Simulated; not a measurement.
# Y₂In: a superstructure and its bands

Y₂In (space group P6₃/mmc, No. 194), a = 5.370 Å and c = 6.790 Å. The primitive cell is twice as large as that of a simpler lattice with three atoms a cell, if the elements that take turns on its sites are counted as one. Each dot is a state; its area is the share of a small-cell state that it holds at that k. Taken from an LDA calculation by the program (a plane-wave cutoff of 420 eV and 6 × 6 × 6 k-points). Zero is the Fermi level. Labels are those of the small cell's zone, taken as ideal.

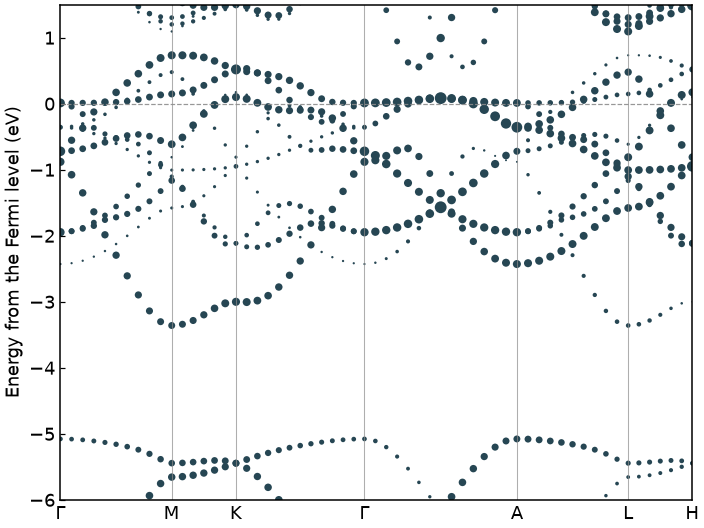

Between −5.0 eV and the Fermi level, 47 % of the weight lies in levels that hold at least 0.8 of a state (levels at one energy counted together), and 22 % in levels under half. Some bands run through, others break up into pieces. Deeper bands aren't counted, and may be mixed less or more.

The run has no spin–orbit coupling, which matters for In.

Run time: 7.6 s on 4 threads of Intel Xeon 6975P-C (Granite Rapids), shared host (SCF, states at listed k-points, bands and DOS, LDA, Y2In, 6 atoms, k-mesh 6×6×6, cutoff 420 eV, dense mesh 12×12×8).
